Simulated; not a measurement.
# LuBr3: a trial structure relaxed

The task: take a trial cell of LuBr3 to zero force and stress.

Program: an electronic-structure code. Level of theory: DFT PBE, scalar-relativistic, plane waves, PAW. These are calculated values, not measurements.

1 further run of the same task is left out (it didn't finish).

## (1) The system as given

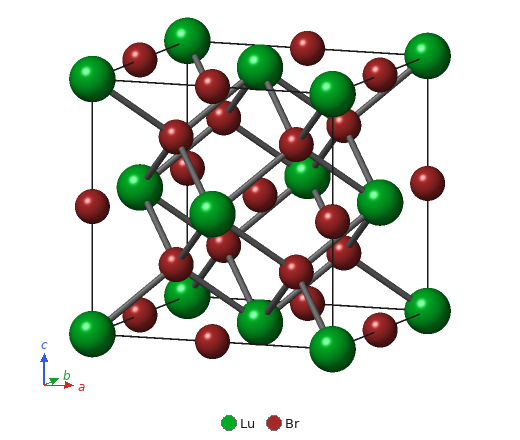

The starting structure, seen slightly off an axis (lutetium green, bromine red). Atoms on the faces are drawn again on the opposite ones. The cell drawn here is the conventional one.

Structure file:

```xyz
4
Lattice="0.0000 3.9294 3.9294 3.9294 0.0000 3.9294 3.9294 3.9294 0.0000" Properties=species:S:1:pos:R:3 pbc="T T T"
Lu    0.0000    0.0000    0.0000
Br    1.9647    1.9647    1.9647
Br    5.8942    5.8942    5.8942
Br    3.9294    3.9294    3.9294
```

Recipe of the guess: species swapped into a database cell of V3Ru (Fm-3m, No. 225), with Br on the V sites and Lu on the Ru sites. The dimensions are guesses.

## (2) The guess as it stands, on a coarse mesh

Input file input.yaml:

```yaml
crystal:
  lattice:
    - [0.0, 3.9294347, 3.9294347]
    - [3.9294347, 0.0, 3.9294347]
    - [3.9294347, 3.9294347, 0.0]
  atoms:
    - { symbol: Lu, position: [0.0, 0.0, 0.0] }
    - { symbol: Br, position: [0.25, 0.25, 0.25] }
    - { symbol: Br, position: [0.75, 0.75, 0.75] }
    - { symbol: Br, position: [0.5, 0.5, 0.5] }
basis:
  ecutwfc: 420
kpoints:
  mp_grid: { grid: [4, 4, 4] }
hamiltonian:
  xc: pbe
scf:
  occupations: { method: gaussian, width: 0.1 }
  lower_state_search: "off"
output:
  forces: true
  stress: true
  eigenvalues: true
```

Command:

```
$ dft run input.yaml --threads 1 --pin off --max-ram 2048MiB --backend cpu --events-out ev --progress --plain --runs-dir out
```

The log of the run (excerpt; [...] marks lines left out):

```text
[...]
SCF converged after 7 iterations
Free energy (F): -23085.577412 eV
[...]
E sigma→0 (E₀):  -23085.577412 eV
Fermi energy:    6.164759 eV
[...]
--- Forces (eV/Å), atoms counted from 1 ---
  atom   1  Lu    -0.00000000     0.00000000     0.00000000
  atom   2  Br    -0.00000000     0.00000000     0.00000000
  atom   3  Br    -0.00000000    -0.00000000     0.00000000
  atom   4  Br     0.00000000    -0.00000000     0.00000000
[...]
--- Stress (GPa, compression-positive) ---
       -6.986133      -0.000000       0.000000
       -0.000000      -6.986133       0.000000
       -0.000000      -0.000000      -6.986133
  P = ⅓ Tr σ = -6.9861 GPa (-69.861 kbar)
--- Band table (eV; the first three rows and the last of 8) ---
  k-point 0: bands = ["-52.5467", "-23.0501", "-23.0501", "-23.0501", "-8.8474", "-8.1338", "-6.8775", "-1.2038", "-1.2038", "-1.2038", "-1.1965", "-1.1965", "-1.1965", "-1.1896", "2.6047", "2.6047", "2.6047", "3.5040", "3.5040", "3.5040", "5.0605", "5.0605", "5.0605", "6.5342", "7.5690", [...]
[...]
```

Wall time 1 s (1 thread of Intel Xeon 6975P-C (Granite Rapids), shared host); peak memory 0.4 GiB.

The probe gives pressure -7.0 GPa, largest force 0.00 eV/Å, gap on this mesh 0.76 eV. A guess like this is first relaxed loosely on the coarse mesh.

## (3) Rough relaxation on the coarse mesh

input.yaml: that of step 2 with these lines changed.

```diff
@@ -23 +23,6 @@
   eigenvalues: true
+relax:
+  adjacent_minimum: "off"
+  f_tol: 0.04
+  max_steps: 70
+  cell: { stress_tol: 0.4 }
```

Command:

```
$ dft run input.yaml --threads 1 --pin off --max-ram 2048MiB --backend cpu --events-out ev --progress --plain --runs-dir out
```

The log of the run:

```text
Warning: RAYON_NUM_THREADS=1 ignored (pool sized by the plan → 1); use --threads N
Engine: dft, x86_64-unknown-linux-gnu
Pseudopotentials: kind: paw
Pseudopotential: Lu, paw, valence charge 25, recommended cutoff 420 eV (normal), Lu.paw
Pseudopotential: Br, paw, valence charge 7, recommended cutoff 420 eV (normal), Br.paw
Functional definition: PBE
  parameter kappa = 0.804
  parameter beta = 0.06672455060314922
  exchange = pbe_x(kappa = kappa, mu = beta*pi^2/3)
  correlation = pbe_c(beta = beta)
Crystal: 4 atoms, lattice volume = 121.345 Å³
Basis set: ecut = 420 eV, 2421 PW (Γ), exchange–correlation on 80×80×80 points (8 copies of the dense FFT grid, shifted against one another)
Bands: 28, of which v1, the nominal top of the filled ones, is band 23 counted from 1 (22 counted from 0)
Symmetry: 48 space group operations
Space group: Fm-3m (ITA 225), of the structure as read, at distance tolerance 5.0e-5 Å
k-points: 8 of 64
Non-local potential: Lu, projectors of the file, l = 0: 3, l = 1: 2, l = 2: 2, l = 3: 3
Non-local potential: Br, projectors of the file, l = 0: 2, l = 1: 2, l = 2: 2
PAW form: soft (Blöchl's): semilocal exchange-correlation on the pseudo side does not see the compensation charge
PAW one-centre angular grid: Lu, 590 points (default); XC on 64 Gauss nodes
PAW one-centre angular grid: Br, 110 points (default); XC on 64 Gauss nodes
Initial density: superposition of atomic densities (neutral atoms: chi_scale 0, normalization atom), corrected by the library's trained network
Initial wavefunctions: pseudopotential atomic-orbital guess
Functional: x = pbe(κ = 0.804, μ = 0.2195149727645171), c = pbe(β = 0.06672455060314922)
SCF iter   1: F=—  HF=-23085.579343 eV  |F-HF|=—  |Δ(HF+E_count)|=         —  Δρ=1.94e-3  dr2=1.16e-2  ethr=1.77e-3  ⟨swp⟩=5.9  Hψ=856  notcnv=0
preconditioner: auto → Resta (q_TF=auto, 2.321 Å⁻¹)  ε∞=7.4  [insulator: Δε(μ)=0.682 eV  Ē_g=8.236 eV  σ=0.100 eV  W_gap=1.00  n_scr=26 (ndim 8)  ℏωp=20.8 eV  f_vac=0.000  D(μ)=0.00/eV (n_scr^D=0)  ε∞_Penn≈7.4]
SCF iter   2: F=—  HF=-23085.577412 eV  |F-HF|=—  |Δ(HF+E_count)|=   1.93e-3  Δρ=7.93e-4  dr2=1.59e-3  ethr=2.52e-5  ⟨swp⟩=2.0  Hψ=418  notcnv=0
SCF iter   3: F=—  HF=-23085.577377 eV  |F-HF|=—  |Δ(HF+E_count)|=   3.49e-5  Δρ=2.75e-4  dr2=9.10e-5  ethr=3.45e-6  ⟨swp⟩=2.2  Hψ=335  notcnv=0  defer=1
SCF iter   4: F=—  HF=-23085.577437 eV  |F-HF|=—  |Δ(HF+E_count)|=   6.04e-5  Δρ=1.52e-4  dr2=1.90e-5  ethr=1.98e-7  ⟨swp⟩=2.1  Hψ=411  notcnv=0
SCF iter   5: F=—  HF=-23085.577412 eV  |F-HF|=—  |Δ(HF+E_count)|=   2.48e-5  Δρ=4.09e-5  dr2=2.28e-6  ethr=4.12e-8  ⟨swp⟩=2.5  Hψ=397  notcnv=0
SCF iter   6: F=—  HF=-23085.577412 eV  |F-HF|=—  |Δ(HF+E_count)|=   1.32e-7  Δρ=1.39e-5  dr2=2.18e-7  ethr=4.96e-9  ⟨swp⟩=2.1  Hψ=349  notcnv=0
SCF iter   7: F=-23085.577412 eV  HF=-23085.577412 eV  |F-HF|=1.20e-9  |Δ(HF+E_count)|=   2.59e-7  Δρ=3.67e-6  dr2=1.89e-8  ethr=2.17e-10  ⟨swp⟩=9.4  Hψ=1176  notcnv=0
SCF 1 converged in 7 iterations: F = -23085.577412 eV  dr2 = 1.89e-8
relax step   1: F+E_penalty+E_count = -23085.57741239 eV  Δ(F+E_penalty+E_count) = +0.000e0 eV  max|allowed force component| = 2.776e-17 eV/Å  Δτ_max = 0.0000 Å  P = -6.986 GPa  Ω = 121.345 Å³  (7 SCF iters, dr2 threshold 1.00e-7 eV, accepted)
Crystal: 4 atoms, lattice volume = 104.449 Å³
Basis set: ecut = 420 eV, 2085 PW (Γ), exchange–correlation on 80×80×80 points (8 copies of the dense FFT grid, shifted against one another)
Initial density: handed on by an earlier stage of this run
Initial wavefunctions: those handed on with the density
iter 1 solved again at ethr=1.15e-3 eV; its pass at ethr=3.10e-3 eV (dr2=5.28e-1 eV) is discarded
SCF iter   1: F=—  HF=-23086.272252 eV  |F-HF|=—  |Δ(HF+E_count)|=         —  Δρ=1.24e-2  dr2=5.22e-1  ethr=1.15e-3  ⟨swp⟩=1.2  Hψ=1251  notcnv=0
preconditioner: auto → Resta (q_TF=auto, 2.380 Å⁻¹)  ε∞=7.7  [insulator: Δε(μ)=1.074 eV  Ē_g=8.673 eV  σ=0.100 eV  W_gap=1.00  n_scr=26 (ndim 8)  ℏωp=22.4 eV  f_vac=0.000  D(μ)=0.00/eV (n_scr^D=0)  ε∞_Penn≈7.7]
SCF iter   2: F=—  HF=-23086.158410 eV  |F-HF|=—  |Δ(HF+E_count)|=   1.14e-1  Δρ=4.82e-3  dr2=5.86e-2  ethr=1.14e-3  ⟨swp⟩=2.2  Hψ=336  notcnv=0
SCF iter   3: F=—  HF=-23086.146140 eV  |F-HF|=—  |Δ(HF+E_count)|=   1.23e-2  Δρ=3.15e-3  dr2=1.78e-2  ethr=1.27e-4  ⟨swp⟩=3.0  Hψ=463  notcnv=0
SCF iter   4: F=—  HF=-23086.132417 eV  |F-HF|=—  |Δ(HF+E_count)|=   1.37e-2  Δρ=1.64e-3  dr2=4.11e-3  ethr=3.87e-5  ⟨swp⟩=2.1  Hψ=385  notcnv=0
SCF iter   5: F=—  HF=-23086.132007 eV  |F-HF|=—  |Δ(HF+E_count)|=   4.10e-4  Δρ=6.05e-4  dr2=3.99e-4  ethr=8.94e-6  ⟨swp⟩=2.0  Hψ=472  notcnv=0  defer=8
SCF iter   6: F=—  HF=-23086.131933 eV  |F-HF|=—  |Δ(HF+E_count)|=   7.47e-5  Δρ=9.77e-5  dr2=9.64e-6  ethr=8.67e-7  ⟨swp⟩=2.0  Hψ=390  notcnv=0  defer=8
SCF iter   7: F=—  HF=-23086.131937 eV  |F-HF|=—  |Δ(HF+E_count)|=   4.02e-6  Δρ=3.56e-5  dr2=1.17e-6  ethr=2.10e-8  ⟨swp⟩=2.1  Hψ=401  notcnv=0  defer=8
SCF iter   8: F=-23086.131938 eV  HF=-23086.131938 eV  |F-HF|=1.81e-7  |Δ(HF+E_count)|=   1.09e-6  Δρ=1.39e-5  dr2=2.04e-7  ethr=8.70e-10  ⟨swp⟩=10.0  Hψ=1241  notcnv=0
SCF 2 converged in 8 iterations: F = -23086.131938 eV  dr2 = 2.04e-7
relax step   2: F+E_penalty+E_count = -23086.13193772 eV  Δ(F+E_penalty+E_count) = -5.545e-1 eV  max|allowed force component| = 8.789e-17 eV/Å  Δτ_max = 0.0000 Å  P = -2.805 GPa  Ω = 104.449 Å³  energy of the carried Pulay correction = +2.326e-3 eV  (8 SCF iters, dr2 threshold 4.00e-7 eV, accepted)
Crystal: 4 atoms, lattice volume = 95.551 Å³
Basis set: ecut = 420 eV, 1893 PW (Γ), exchange–correlation on 80×80×80 points (8 copies of the dense FFT grid, shifted against one another)
iter 1 solved again at ethr=4.09e-4 eV; its pass at ethr=3.10e-3 eV (dr2=1.88e-1 eV) is discarded
SCF iter   1: F=—  HF=-23086.231133 eV  |F-HF|=—  |Δ(HF+E_count)|=         —  Δρ=7.89e-3  dr2=1.88e-1  ethr=4.09e-4  ⟨swp⟩=1.0  Hψ=1190  notcnv=0
preconditioner: auto → none  [insulator: Δε(μ)=1.429 eV  Ē_g=9.025 eV  σ=0.100 eV  W_gap=1.00  n_scr=14 (ndim 8)  ℏωp=23.4 eV  f_vac=0.000  D(μ)=0.00/eV (n_scr^D=0)  ε∞_Penn≈7.7]
SCF iter   2: F=—  HF=-23086.182222 eV  |F-HF|=—  |Δ(HF+E_count)|=   4.89e-2  Δρ=2.94e-3  dr2=1.85e-2  ethr=4.08e-4  ⟨swp⟩=2.2  Hψ=356  notcnv=0
SCF iter   3: F=—  HF=-23086.177712 eV  |F-HF|=—  |Δ(HF+E_count)|=   4.51e-3  Δρ=1.13e-3  dr2=1.68e-3  ethr=4.02e-5  ⟨swp⟩=2.8  Hψ=383  notcnv=0
SCF iter   4: F=—  HF=-23086.175227 eV  |F-HF|=—  |Δ(HF+E_count)|=   2.49e-3  Δρ=6.59e-4  dr2=2.14e-4  ethr=3.64e-6  ⟨swp⟩=2.6  Hψ=396  notcnv=0
SCF iter   5: F=—  HF=-23086.175378 eV  |F-HF|=—  |Δ(HF+E_count)|=   1.51e-4  Δρ=8.54e-5  dr2=1.29e-5  ethr=4.64e-7  ⟨swp⟩=2.4  Hψ=382  notcnv=0
SCF iter   6: F=—  HF=-23086.175377 eV  |F-HF|=—  |Δ(HF+E_count)|=   7.72e-7  Δρ=2.22e-5  dr2=8.15e-7  ethr=2.80e-8  ⟨swp⟩=2.0  Hψ=381  notcnv=0
SCF iter   7: F=-23086.175377 eV  HF=-23086.175377 eV  |F-HF|=9.29e-8  |Δ(HF+E_count)|=   1.74e-8  Δρ=3.70e-6  dr2=3.19e-8  ethr=8.70e-10  ⟨swp⟩=10.4  Hψ=1151  notcnv=0
SCF 3 converged in 7 iterations: F = -23086.175377 eV  dr2 = 3.19e-8
relax step   3: F+E_penalty+E_count = -23086.17537701 eV  Δ(F+E_penalty+E_count) = -4.344e-2 eV  max|allowed force component| = 1.480e-16 eV/Å  Δτ_max = 0.0000 Å  P = +1.656 GPa  Ω = 95.551 Å³  energy of the carried Pulay correction = +3.698e-3 eV  (7 SCF iters, dr2 threshold 4.00e-7 eV, accepted)
Crystal: 4 atoms, lattice volume = 98.672 Å³
Basis set: ecut = 420 eV, 1917 PW (Γ), exchange–correlation on 80×80×80 points (8 copies of the dense FFT grid, shifted against one another)
iter 1 solved again at ethr=5.35e-5 eV; its pass at ethr=3.10e-3 eV (dr2=2.46e-2 eV) is discarded
SCF iter   1: F=—  HF=-23086.196740 eV  |F-HF|=—  |Δ(HF+E_count)|=         —  Δρ=2.78e-3  dr2=2.45e-2  ethr=5.35e-5  ⟨swp⟩=2.0  Hψ=1186  notcnv=0
preconditioner: auto → none  [insulator: Δε(μ)=1.868 eV  Ē_g=8.988 eV  σ=0.100 eV  W_gap=1.00  n_scr=14 (ndim 8)  ℏωp=23.0 eV  f_vac=0.000  D(μ)=0.00/eV (n_scr^D=0)  ε∞_Penn≈7.6]
SCF iter   2: F=—  HF=-23086.189611 eV  |F-HF|=—  |Δ(HF+E_count)|=   7.13e-3  Δρ=9.85e-4  dr2=1.78e-3  ethr=5.32e-5  ⟨swp⟩=2.6  Hψ=360  notcnv=0
SCF iter   3: F=—  HF=-23086.189123 eV  |F-HF|=—  |Δ(HF+E_count)|=   4.87e-4  Δρ=3.47e-4  dr2=1.53e-4  ethr=3.86e-6  ⟨swp⟩=2.1  Hψ=405  notcnv=0
SCF iter   4: F=—  HF=-23086.188886 eV  |F-HF|=—  |Δ(HF+E_count)|=   2.38e-4  Δρ=2.26e-4  dr2=2.68e-5  ethr=3.34e-7  ⟨swp⟩=2.8  Hψ=411  notcnv=0  defer=2
SCF iter   5: F=—  HF=-23086.188903 eV  |F-HF|=—  |Δ(HF+E_count)|=   1.73e-5  Δρ=2.69e-5  dr2=5.89e-7  ethr=5.82e-8  ⟨swp⟩=2.0  Hψ=347  notcnv=0  defer=2
SCF iter   6: F=-23086.188904 eV  HF=-23086.188904 eV  |F-HF|=1.34e-9  |Δ(HF+E_count)|=   4.39e-7  Δρ=3.91e-6  dr2=1.69e-8  ethr=8.70e-10  ⟨swp⟩=10.0  Hψ=1180  notcnv=0
SCF 4 converged in 6 iterations: F = -23086.188904 eV  dr2 = 1.69e-8
relax step   4: F+E_penalty+E_count = -23086.18890357 eV  Δ(F+E_penalty+E_count) = -1.353e-2 eV  max|allowed force component| = 1.133e-16 eV/Å  Δτ_max = 0.0000 Å  P = -0.164 GPa  Ω = 98.672 Å³  energy of the carried Pulay correction = +3.204e-3 eV  (6 SCF iters, dr2 threshold 4.00e-7 eV, accepted)
Basis set: ecut = 420 eV, 1917 PW (Γ), exchange–correlation on 72×72×72 points (8 copies of the dense FFT grid, shifted against one another)
Initial wavefunctions: pseudopotential atomic-orbital guess (no wavefunctions were taken with the density)
iter 1 solved again at ethr=3.09e-8 eV; its pass at ethr=3.10e-3 eV (dr2=1.42e-5 eV) is discarded
SCF iter   1: F=—  HF=-23086.186221 eV  |F-HF|=—  |Δ(HF+E_count)|=         —  Δρ=1.37e-4  dr2=2.57e-6  ethr=3.09e-8  ⟨swp⟩=6.1  Hψ=2111  notcnv=0
preconditioner: auto → none  [insulator: Δε(μ)=1.772 eV  Ē_g=8.965 eV  σ=0.100 eV  W_gap=1.00  n_scr=14 (ndim 8)  ℏωp=23.0 eV  f_vac=0.000  D(μ)=0.00/eV (n_scr^D=0)  ε∞_Penn≈7.6]
SCF iter   2: F=—  HF=-23086.186226 eV  |F-HF|=—  |Δ(HF+E_count)|=   4.55e-6  Δρ=7.89e-5  dr2=1.66e-6  ethr=5.59e-9  ⟨swp⟩=2.9  Hψ=440  notcnv=0
SCF iter   3: F=—  HF=-23086.186227 eV  |F-HF|=—  |Δ(HF+E_count)|=   6.74e-7  Δρ=4.62e-5  dr2=2.76e-7  ethr=3.60e-9  ⟨swp⟩=2.8  Hψ=432  notcnv=0
SCF iter   4: F=—  HF=-23086.186228 eV  |F-HF|=—  |Δ(HF+E_count)|=   9.38e-7  Δρ=1.53e-5  dr2=2.89e-8  ethr=6.01e-10  ⟨swp⟩=2.0  Hψ=390  notcnv=0
iter 5 did not close the SCF: its close was put off for the readings that it lacked (scf_convergence_deferred on its scf_iter line)
SCF iter   5: F=-23086.186228 eV  HF=-23086.186228 eV  |F-HF|=5.50e-9  |Δ(HF+E_count)|=   1.30e-7  Δρ=3.33e-6  dr2=1.70e-9  ethr=6.28e-11  ⟨swp⟩=2.0  Hψ=408  notcnv=0
SCF iter   6: F=-23086.186228 eV  HF=-23086.186228 eV  |F-HF|=4.73e-11  |Δ(HF+E_count)|=   5.84e-9  Δρ=3.57e-7  dr2=1.83e-11  ethr=3.70e-12  ⟨swp⟩=4.5  Hψ=1236  notcnv=0
SCF 5 converged in 6 iterations: F = -23086.186228 eV  dr2 = 1.83e-11
relax step   5: F+E_penalty+E_count = -23086.18622767 eV  Δ(F+E_penalty+E_count) = +2.676e-3 eV  max|allowed force component| = 5.551e-17 eV/Å  Δτ_max = 0.0000 Å  P = -0.174 GPa  Ω = 98.672 Å³  stress off target by 1.74e-1 GPa  SCF on the basis re-selected at this cell (its energy is not comparable with the rows above)  (6 SCF iters)
basis re-selected at this cell: Δ(F+E_penalty+E_count) = +2.676e-3 eV, ΔP = -0.010 GPa vs the last step (what re-selecting the basis moved, of the pressure what is left beyond the Pulay correction that the steps carried, after the strain that the cell walked since its last selection, with what the two solves' SCF thresholds leave and, on support functions, any second-order correction that the steps lacked; it is no measure of the basis error at this ecutwfc). The dense FFT grid was sized anew with the basis: this SCF ran on 36×36×36 points, the steps before it on 40×40×40, so part of this shift can come from that change (see relax.cell in the input reference). This SCF's stress stands 1.74e-1 GPa from its target on what of the cell is left free (relax.cell.stress_tol is 4.00e-1 GPa) and its largest allowed force component is 5.55e-17 eV/Å (relax.f_tol is 4.00e-2 eV/Å): within both
SCF converged after 6 iterations
Free energy (F): -23086.186228 eV
Harris-Foulkes:  -23086.186228 eV  (|F-HF|=4.73e-11)
Internal energy: -23086.186228 eV  (E = F + TS)
E sigma→0 (E₀):  -23086.186228 eV
Fermi energy:    9.292832 eV
--- Per-component energies (eV) ---
  E_band       = -113.447506
  E_kinetic    = 812.275434
  E_local      = -8341.075520  (includes V_loc(G=0)·N_el)
  E_nonlocal   = 787.615730
  E_hartree    = 3436.014285
  E_xc         = -1010.067542
  E_vxc        = -567.139091  (∫ρ·V_xc dr)
  E_paw        = -14112.353937  (= ΣΔE_a)
  E_vpaw       = 322.847175  (= ΣTr[D̂ρ^β])
  E_aug_tail   = 0.000053  (compensation charges beyond the density's cutoff)
  E_ewald      = -4658.594731
  E_smearing   = -0.000000  (= −TS)
  E_closure    = -0.000000  (closes the sum)
  Σ components = -23086.186228   (vs F -23086.186228, Δ=0.00e0)
--- Forces (eV/Å), atoms counted from 1 ---
  atom   1  Lu    -0.00000000    -0.00000000     0.00000000
  atom   2  Br     0.00000000     0.00000000    -0.00000000
  atom   3  Br    -0.00000000    -0.00000000    -0.00000000
  atom   4  Br     0.00000000    -0.00000000     0.00000000
  max |Σ_I F_I| component: 1.85e-17 eV/Å
--- Stress (GPa, compression-positive) ---
       -0.174327      -0.000000      -0.000000
       -0.000000      -0.174327       0.000000
       -0.000000      -0.000000      -0.174327
  P = ⅓ Tr σ = -0.1743 GPa (-1.743 kbar)
--- Band table (eV; the first three rows and the last of 8) ---
  k-point 0: bands = ["-49.0520", "-19.6036", "-19.6036", "-19.6036", "-7.1757", "-5.8157", "-4.4587", "2.2671", "2.2671", "2.2671", "2.2854", "2.2854", "2.2854", "2.2976", "4.3765", "4.3765", "4.3765", "5.4495", "5.4495", "5.4495", "7.5054", "7.5054", "7.5054", "10.1741", "10.1945", "10.1945", "12.9488", "12.9488"]
  k-point 1: bands = ["-49.0520", "-19.6070", "-19.6040", "-19.6040", "-6.9255", "-5.9554", "-4.6659", "2.2703", "2.2703", "2.2754", "2.2825", "2.2825", "2.2850", "2.2855", "4.2003", "4.2986", "4.2986", "5.3922", "5.3922", "5.7491", "7.3664", "7.5569", "7.5569", "10.9900", "10.9900", "11.5917", "12.2204", "12.7440"]
  k-point 2: bands = ["-49.0520", "-19.6103", "-19.6044", "-19.6044", "-6.4370", "-6.3081", "-4.8942", "2.2722", "2.2722", "2.2762", "2.2818", "2.2818", "2.2838", "2.2855", "3.9754", "4.1959", "4.1959", "5.3870", "5.3870", "5.8075", "7.6416", "7.6416", "8.1382", "11.4141", "11.8222", "11.8222", "12.3013", "12.6253"]
  k-point 7: bands = ["-49.0520", "-19.6081", "-19.6081", "-19.6056", "-6.2452", "-6.2452", "-5.2008", "2.2683", "2.2749", "2.2760", "2.2786", "2.2786", "2.2802", "2.2802", "2.9775", "4.5321", "4.5321", "4.7370", "6.4543", "6.8200", "7.6855", "7.8689", "7.8689", "11.0980", "11.3471", "11.7146", "11.7146", "12.0063"]
--- Relaxed structure (4 steps of the walk, 4 accepted, 1 SCFs on fresh bases) ---
  F+E_penalty+E_count = -23086.18622767 eV   max|allowed force component| = 5.551e-17 eV/Å   (the final SCF, on the basis selected at the relaxed cell)
  cell:  # Å, volume = 98.6716 Å³
    - [-8.365565880570377e-34, 3.667645473327626, 3.667645473327626]
    - [3.667645473327626, 0.0, 3.667645473327626]
    - [3.667645473327626, 3.667645473327626, -1.5684192038756742e-34]
  atoms:
    - { symbol: Lu, position: [2.8408975178360594e-34, -1.2281943778671222e-34, -2.488617290980953e-34] }
    - { symbol: Br, position: [0.25, 0.25, 0.25] }
    - { symbol: Br, position: [0.75, 0.75, 0.75] }
    - { symbol: Br, position: [0.5, 0.5, 0.5] }
```

Wall time 5.5 s (1 thread of Intel Xeon 6975P-C (Granite Rapids), shared host); peak memory 0.42 GiB.

Relaxation path:

| step | energy from step 1 (eV/cell) | largest force component (eV/Å) | pressure (GPa) | volume (Å³) |
| --- | --- | --- | --- | --- |
| 1 | 0.0000 | 0.0000 | -6.99 | 121.34 |
| 2 | -0.5545 | 0.0000 | -2.80 | 104.45 |
| 3 | -0.5980 | 0.0000 | 1.66 | 95.55 |
| 4 | -0.6115 | 0.0000 | -0.16 | 98.67 |
| 5 | -0.6088 | 0.0000 | -0.17 | 98.67 |

Step 1 is the start. Step 5 repeats the geometry before it on a plane-wave basis chosen anew for that cell, so its energy need not be comparable with the rows above.

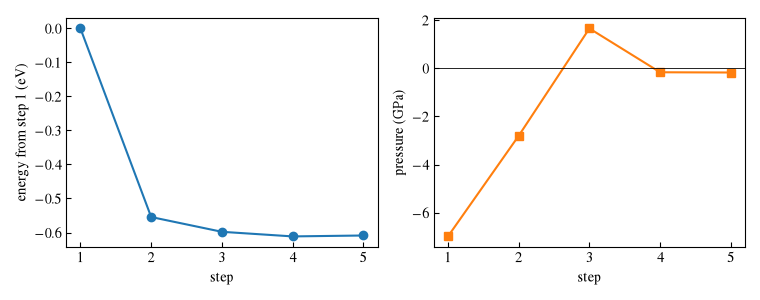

Energy and pressure along the relaxation.

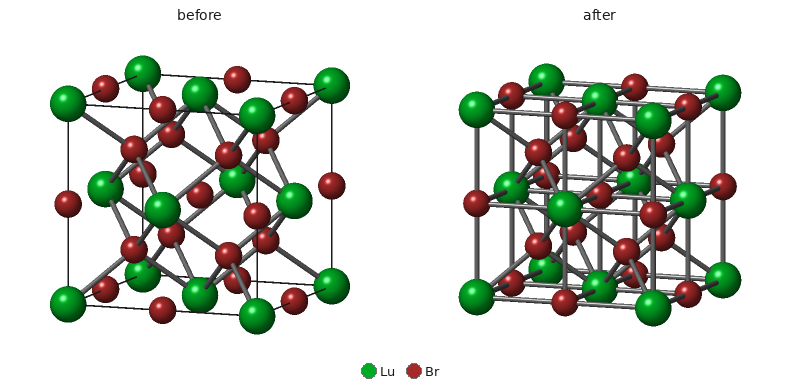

The structure before (left) and after (right) the relaxation, drawn at the same scale.

Lengths and angles in the start's conventional setting:

|  | before | after | change |
| --- | --- | --- | --- |
| a (Å) | 7.859 | 7.335 | -6.7 % |
| b (Å) | 7.859 | 7.335 | -6.7 % |
| c (Å) | 7.859 | 7.335 | -6.7 % |
| volume (Å³/atom) | 30.34 | 24.67 | -18.7 % |
| shortest distance (Å) | 3.403 | 3.176 | -6.7 % |
| space group (0.01 Å) | Fm-3m | Fm-3m | same |

Forces and stress were held to the start's 48 operations: a distortion of lower symmetry was not tested.

[end of part 1 of 2]
